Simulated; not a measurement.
# CaO (Fm-3m): Mg_Ca, q = +1, part 2 of 2

How does the lattice of CaO (Fm-3m) respond to Mg_Ca at charge +1, and which states lie at the filling edge? The model is a cell of 54 host atoms with 1 Ca taken out and 1 Mg put in.

Plane-wave PAW DFT, r2SCAN; relaxation and single points of a defect supercell at fixed charge in a uniform background.

So far: The structure; Geometry, r2SCAN.

### 2. Geometry, r2SCAN (continued)

Level of this step: plane-wave PAW DFT, r2SCAN; relaxation of all atoms of a defect supercell at fixed charge in a uniform background; PAW set soft_1.

Relaxation path:

```csv
step,energy less that of the first step (eV),largest force component (eV/Å)
1,0.0000,0.8317
2,0.1855,1.0486
3,-0.6835,0.2451
4,-0.7654,0.0132
5,-0.7654,0.0131
```

Relaxation step 2 was tried and not accepted.

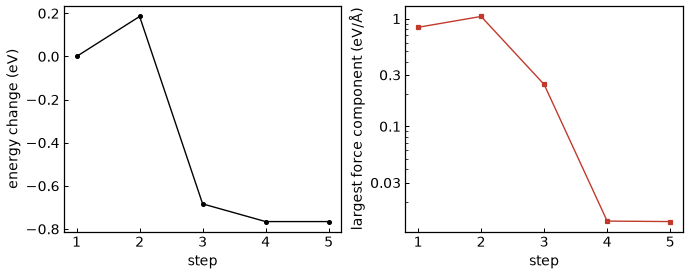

Energy and largest force along the relaxation.

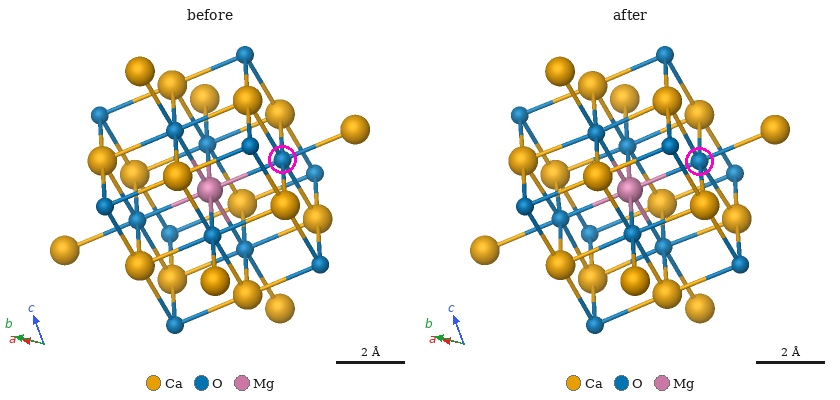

Before and after: the atoms that start within 5 Å of the centre. O28, which moves most, is ringed if it is among them.

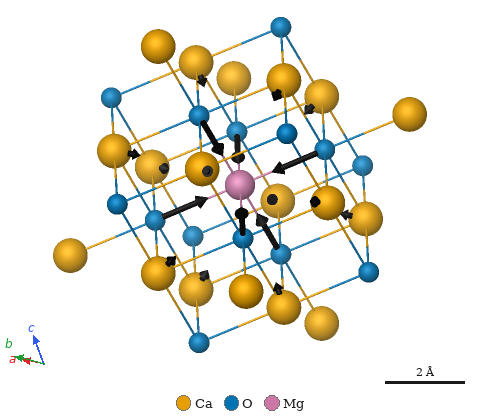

Displacements in the relaxation from the typed sites near the centre, exaggerated, the mean shift taken out; the longest in the cell stands for 0.10 Å.

The atoms that moved most (Å, from the sites as typed, ahead of the random displacement, the mean shift of all atoms taken out):

```
atom      dx      dy      dz  length
 O28  -0.001   0.000   0.103   0.103
 O50   0.000   0.001  -0.103   0.103
 O46   0.002  -0.099   0.000   0.100
 O32  -0.001   0.096   0.000   0.096
 O44   0.096  -0.001  -0.001   0.096
 O34  -0.095   0.001   0.001   0.095
Ca35  -0.019   0.002   0.020   0.028
Ca21  -0.019   0.019   0.000   0.027
```

The largest force component ends at 0.0131 eV/Å, within the tolerance of 0.02 eV/Å. The energy fell by 0.77 eV, counted from the randomly displaced start.

Neighbours of Mg51 at the end:

```csv
atom,distance (Å)
O50,2.294
O28,2.295
O46,2.296
O44,2.301
O34,2.304
O32,2.304
Ca9,3.361
Ca47,3.363
Ca15,3.363
Ca13,3.363
Ca53,3.364
Ca35,3.364
Ca45,3.365
Ca39,3.365
Ca37,3.365
Ca49,3.366
```

### 3. Levels and charges at this geometry

The relaxed structure is kept and the sampling changed to a 2×2×2 shifted mesh. This run also reports how far each state near the gap is spread, and the spin density at the nuclei.

The sampling is now a 2×2×2 shifted mesh.

The input, qp1_M1.point/input.yaml:

```yaml
crystal:
  checkpoint: "../qp1_M1.relax.run"
  host: checkpoint
total_charge: 1
basis:
  ecutwfc: 500
  xc_grid: 2
hamiltonian:
  xc: r2scan
  pseudopotentials: { kind: paw, paw: { folder: soft_1 } }
kpoints:
  mp_grid: { grid: [2, 2, 2], shift: [0.5, 0.5, 0.5] }
magnetization:
  spin_polarized: true
  initial_magnetization: 1
  spin_locking: { lock_magnetization: hard }
scf:
  occupations: { method: fermi_dirac, width: 0.01 }
  max_iter: 60
output:
  forces: true
  eigenvalues: true
  charged_corrections:
    epsilon: 3.85
    static_epsilon: 16.67
    defect_position: [0.666667, 0.666667, 0.333333]
  eigenstates: { localisation: true }
  populations: true
  efg: {}
checkpoint:
  read: "../qp1_M1.relax.run"
  write: "../qp1_M1.point.run"
  compress: false
  write_wavefunctions: false
  write_every: 100000
```

The run is started by

```console
> dft run input.yaml --threads 4 --pin off --max-ram 7536MiB --backend cpu --events-out ev --progress --plain --runs-dir out
```

Numbers of over 12 decimals in the logs are rounded to 6 here.

The program printed:

```text
[...]
crystal.checkpoint: the structure is that of <dir>, a `relax` run, at its step 5: its result, under r2scan at a charge of 1 e; 54 atoms read, 0 with a starting moment; crystal.structure_sha256 for this input is
[...]
Crystal: 54 atoms, lattice volume = 744.345 Å³
Basis set: ecut = 500 eV, 18883 PW (Γ), exchange–correlation on 150×150×150 points (8 copies of the dense FFT grid, shifted against one another)
Bands: 270, of which v1, the nominal top of the filled ones, is band 216 counted from 1 (215 counted from 0)
Symmetry: 1 space group operations
[...]
k-points: 4 of 8 (time reversal used)
[...]
Stability of the state it starts from, as read at its close in the collinear treatment: not read, because the mixer in use, unlike msr1, does not test its closes by its own steps (another_mixer); its run was given moments
Starting moments: Σ|m| = 1 μB on 54 of 54 sites; this step starts from the density that it was given
[...]
SCF iter   1: F=—  HF=-64751.122873 eV  |F-HF|=—  |Δ(HF+E_count)|=         —  Δρ=2.34e-3 (↑3.79e-4 ↓2.34e-3)  dr2=1.63e-2  dr2_τ=2.40e-4  dr2_m=9.10e-3  M=1.000 μB ∫|m|=1.222 μB  β_m=1.20  ethr=3.57e-6  ⟨swp⟩=21.2  Hψ=23948  notcnv=0  defer=32
[...]
spin=Collinear: Kerker preconditioning applied to the charge; magnetization (m = ρ↑ − ρ↓) channel mixes plain (no charge-response kernel on spin).
SCF iter   2: F=—  HF=-64751.128234 eV  |F-HF|=—  |Δ(HF+E_count)|=   5.36e-3  Δρ=1.15e-3 (↑8.61e-4 ↓1.15e-3)  dr2=1.05e-2  dr2_τ=7.21e-5  dr2_m=1.73e-4  M=1.000 μB ∫|m|=1.220 μB  β_m=1.20  ethr=3.57e-6  ⟨swp⟩=2.9  Hψ=3725  notcnv=0  defer=338  κ⁻¹=1.0e0(r=1)
[...]
SCF iter  10: F=-64751.132706 eV  HF=-64751.132706 eV  |F-HF|=3.41e-8  |Δ(HF+E_count)|=   1.45e-7  Δρ=1.27e-6 (↑1.15e-6 ↓1.27e-6)  dr2=1.34e-8  dr2_τ=7.73e-10  dr2_m=2.57e-10  M=1.000 μB ∫|m|=1.217 μB  ethr=1.26e-11  ⟨swp⟩=3.0  Hψ=4557  notcnv=0
SCF 1 converged in 10 iterations: F = -64751.132706 eV  dr2 = 1.34e-8
[...]
this state was not tested for a lower state beside it, because the mixer in use, unlike msr1, does not test its closes by its own steps (another_mixer; see scf.mixing.algorithm and scf.lower_state_search)
SCF converged after 10 iterations
Magnetization: 1.0000 μB (216.0000 up, 215.0000 down)
Absolute magnetization: 1.2169 μB (∫|ρ↑−ρ↓|, with the PAW one-centre terms)
[...]
Per-site moments (μB) at R_I (Å): [(-0.00130137, 0.987197), (0.039033, 0.987522), (-0.00128093, 0.988622), [... 51 left out ...]
Free energy (F): -64751.132706 eV
[...]
Internal energy: -64751.127734 eV  (E = F + TS)
E sigma→0 (E₀):  -64751.130220 eV
Entropy (-TS):   -0.004972 eV (-0.092 meV/atom)
Fermi energy:    7.117271 (↑ 9.464491, ↓ 7.110767) eV
[...]
--- Forces (eV/Å), atoms counted from 1 ---
  atom   1  Ca     0.00363484    -0.00175528     0.00048780
  atom   2  O     -0.00348483     0.00021238    -0.00476633
  [... 10 atoms left out ...]
  atom  13  Ca     0.01948847     0.01822254     0.00778460
  [... 1 atom left out ...]
  atom  15  Ca    -0.00933741    -0.01020395    -0.00733186
  [... 12 atoms left out ...]
  atom  28  O     -0.00036167     0.00099317    -0.00770685
  [... 3 atoms left out ...]
  atom  32  O      0.00145918     0.00599135    -0.00177792
  [... 1 atom left out ...]
  atom  34  O     -0.00602045    -0.00292549    -0.00212407
  [... 2 atoms left out ...]
  atom  37  Ca     0.01246523     0.00997190    -0.00119443
  [... 6 atoms left out ...]
  atom  44  O      0.00589215    -0.00170596     0.00233362
  [... 1 atom left out ...]
  atom  46  O     -0.00531748     0.00162406     0.00411143
  [... 3 atoms left out ...]
  atom  50  O     -0.00153163    -0.00231291     0.00478576
  atom  51  Mg     0.00358421    -0.00264026    -0.00245246
  [... 3 atoms left out ...]
  max |Σ_I F_I| component: 6.44e-2 eV/Å
--- PAW observables at the nuclei: V_zz in 10²¹ V/m², potentials from the cell's mean, atoms counted from 1 ---
  [... 24 lines on atoms farther from the defect left out ...]
  atom  13  Ca V_zz =    +0.600588   η = 0.8744   by run symmetry: allowed
            electrostatic potential = -2216.594875 V   contact ρ = 41613.947136 e/Å³   contact ρ_s (e/Å³): all electrons -0.042562, valence -0.043546
  [... 2 lines on atoms farther from the defect left out ...]
  atom  15  Ca V_zz =    +0.643122   η = 0.8946   by run symmetry: allowed
[...]
atom  28  O  V_zz =    +2.239666   η = 0.3398   by run symmetry: allowed
[...]
atom  32  O  V_zz =    +2.241386   η = 0.3310   by run symmetry: allowed
[...]
atom  34  O  V_zz =    +2.241467   η = 0.3288   by run symmetry: allowed
[...]
atom  37  Ca V_zz =    +0.598447   η = 0.9160   by run symmetry: allowed
[...]
atom  44  O  V_zz =    +2.250223   η = 0.3272   by run symmetry: allowed
[...]
atom  46  O  V_zz =    +2.232142   η = 0.3350   by run symmetry: allowed
[...]
atom  50  O  V_zz =    +2.227602   η = 0.3407   by run symmetry: allowed
[...]
atom  51  Mg V_zz =    -0.052679   η = 0.6226   by run symmetry: allowed
[...]
--- Charged-cell corrections in eV (Makov–Payne, q = +1.000 e, ε = 3.850 of the electrons, 16.670 with the ions) ---
[...]
E_corr1          = +0.595995  (monopole, q²α_M/2εL)
  F Makov-Payne    = n/a  (the rows are of the electrons' constant alone; dft place-levels tells what screens the charge)
[...]
--- Band table (eV; the first three rows and the last of 8) ---
[...]
[... further k-points left out ...]
--- Löwdin populations: 54 sites ---
  site symbol       q [e]    m [muB]
     0     Ca      8.3339    -0.0017
     1      O      7.3433     0.0413
  [... 10 atoms left out ...]
    12     Ca      8.3338    -0.0018
  [... 1 atom left out ...]
    14     Ca      8.3338    -0.0018
  [... 12 atoms left out ...]
    27      O      7.3422     0.0420
  [... 3 atoms left out ...]
    31      O      7.3425     0.0413
  [... 1 atom left out ...]
    33      O      7.3428     0.0410
  [... 2 atoms left out ...]
    36     Ca      8.3338    -0.0018
  [... 6 atoms left out ...]
    43      O      7.3430     0.0409
  [... 1 atom left out ...]
    45      O      7.3427     0.0414
  [... 3 atoms left out ...]
    49      O      7.3422     0.0420
    50     Mg      8.4598    -0.0025
  [... 3 atoms left out ...]
  spilling = 0.017636 (of n_electrons = 431.000000)
```

It took 4.2 min on 4 threads of Arm Neoverse V1, shared host; peak memory 5.3 GiB; 16 min of CPU time.

In the SCF lines HF is the Harris–Foulkes energy and dr2 the Hartree energy of the density residual, in eV; the loop may stop once dr2 is under the threshold and the program's other checks hold. Hψ counts applications of the Hamiltonian.

Under r2SCAN at a 2×2×2 shifted mesh the largest force component on this structure is 0.02 eV/Å.

States next to the filling edge at the first k-point, on the run's own zero (eigenstates.tsv). The participation number counts the atoms that a state is spread over, of 54; bands count from 0.

```csv
spin,band,energy (eV),occupation,participation,largest share on,share
down,208,6.864,1.00,24.8,O28,0.08
down,209,6.887,1.00,25.8,O36,0.05
down,210,6.912,1.00,24.3,O52,0.07
down,211,6.913,1.00,23.9,O26,0.07
down,212,6.919,1.00,26.5,O10,0.05
down,213,7.040,1.00,30.5,O52,0.04
down,214,7.215,0.00,29.8,O2,0.04
down,215,7.215,0.00,29.8,O50,0.04
down,216,12.048,0.00,44.6,Ca21,0.03
down,217,12.049,0.00,44.6,Ca1,0.03
down,218,12.086,0.00,44.7,Ca5,0.03
up,210,6.817,1.00,24.9,O26,0.07
up,211,6.818,1.00,24.5,O26,0.07
up,212,6.826,1.00,26.7,O48,0.05
up,213,7.007,1.00,30.6,O26,0.04
up,214,7.117,1.00,29.9,O34,0.04
up,215,7.117,1.00,29.8,O50,0.04
up,216,12.050,0.00,44.6,Ca21,0.03
up,217,12.050,0.00,44.6,Ca1,0.03
up,218,12.087,0.00,44.7,Ca5,0.03
up,219,12.517,0.00,43.5,Ca1,0.03
up,220,12.534,0.00,42.3,Ca29,0.04
```

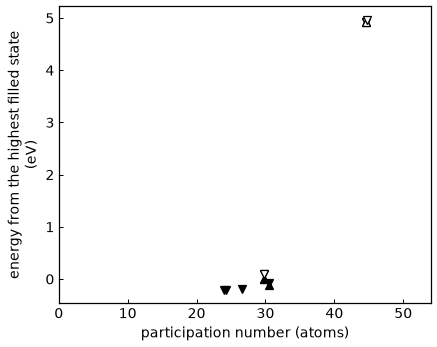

States next to the filling edge at the first k-point: energy against spread. Filled marks are occupied, open marks empty; triangles up and down are the spins.

Valence electrons by atom (Löwdin), nearest atoms first, with the excess over far atoms of the same element, which can also hold differences between inequivalent host sites (the log counts sites from 0):

```csv
atom,distance from the centre (Å),electrons,excess
Mg51,0.01,8.460,-
O50,2.29,7.342,-0.001
O46,2.30,7.343,-0.001
O44,2.30,7.343,0.000
O28,2.30,7.342,-0.001
O32,2.30,7.343,-0.001
O34,2.31,7.343,0.000
Ca13,3.36,8.334,0.000
```

The largest moments in the atoms' spheres: O8 0.04, O20 0.04, O16 0.04, O40 0.04, O30 0.04, O54 0.04 μB.

Contact couplings A = (2/3) μ0 ge μB gN μN ρs / (2S h), for each element's most abundant magnetic isotope:

| atom | isotope | distance from the centre (Å) | contact spin density (e/Å³) | A (MHz) |
| --- | --- | --- | --- | --- |
| O8 | 17O | 4.14 | 0.0378 | -3.4 |
| O20 | 17O | 4.15 | 0.0375 | -3.4 |
| O16 | 17O | 4.16 | 0.0374 | -3.4 |
| O40 | 17O | 4.15 | 0.0373 | -3.4 |
| O30 | 17O | 4.16 | 0.0370 | -3.3 |
| O54 | 17O | 4.15 | 0.0367 | -3.3 |
| O52 | 17O | 4.15 | 0.0362 | -3.2 |
| O26 | 17O | 4.15 | 0.0361 | -3.2 |
| O10 | 17O | 5.36 | 0.0359 | -3.2 |
| O38 | 17O | 5.36 | 0.0359 | -3.2 |

From the caveats of place-levels on the r2SCAN run of this state at a 2×2×2 shifted mesh, each cut to its opening words:

- charge +1 (1 μB): it parts from the run at its places by a charge that spreads by about 3.9 Å along one vector (1.4 Å or more is wide), by its potential at epsilon 3.85, taken [...]
- charge +1 (1 μB): a band-filling correction moves a carrier to the host's band edge, which changes its energy by -0.171 eV
- charge +1 (1 μB): its alignment with the host at atomic sites is doubtful: the cell is too small to show whether the defect's potential has decayed: take a larger one
- charge +1 (1 μB): its moments are held at its close (magnetization.spin_locking), by a field of 0.003 eV a Bohr magneton, and its energy and levels are of the state that this [...]
- charge +1 (1 μB): flagged: stability check not made

### 4. Outcome

```yaml
charge: +1
total_moment: 1.00 μB, locked in the input
energy_gained_in_the_first_finished_relaxation_of_this_state_as_set_up: 0.77 eV, from the randomly displaced start
largest_displacement_from_the_ideal_sites: 0.10 Å
neighbours_of_mg51: O 2.29, O 2.30, O 2.30, O 2.30, O 2.30, O 2.30 Å
move_of_mg51_off_its_site: 0.00 Å
states_at_the_filling_edge: filled in part
largest_moment_in_an_atom_s_sphere: 0.04 μB on O8; 25 others come within a tenth of that
```

At charge +1 the cell relaxes by 0.77 eV from its start (a figure that depends in part on that start) in its first finished relaxation; after the last one (r2SCAN) atoms stand up to 0.10 Å from the ideal sites. place-levels (r2SCAN) holds charge +1 at 1 μB, and puts (+1/0) at 0.00 eV (with band filling) above the valence top, with a gap of 4.20 eV. The energy fell by 0.765 eV from the randomly displaced start; against the sites as typed, O28 ends farthest off, by 0.10 Å, once the mean shift is taken out. Against a neutral run at the same places, place-levels reads the difference in charge as wide (3.91 Å where it is widest against the cell, wide from 1.44 Å); the carrier so read can be that of either run. Under r2SCAN at a 2×2×2 shifted mesh, some levels at the filling edge are filled in part, under a smearing of 0.01 eV. Under r2SCAN at a 2×2×2 shifted mesh, the place-levels run that reads this state adds a band-filling term of -0.17 eV, which it does where it finds carriers beyond a band edge of the host. Under r2SCAN the spin or a carrier reads as spread out; as far as it is, those hyperfine couplings shrink as the cell grows and aren't those of a centre alone. What this leaves open: r2SCAN makes the gap too small and tends to spread out bound carriers.

[Logs are printed without paths, hosts, clocks, repeated set-up lines and the standing remarks that a program may print on its own settings, such as how far it seeks lower states.]

[Hosts, paths, dates, database ids (printed as entryN), source tags and the programs' standing remarks are cut or masked in the printed files.]

[A defect's name tells the site on which it was built; relaxed atoms can leave that site.]

[For some hosts the program warned that the k-mesh of the response run may be too coarse for force constants and the static dielectric constant; such warnings are not shown here.]
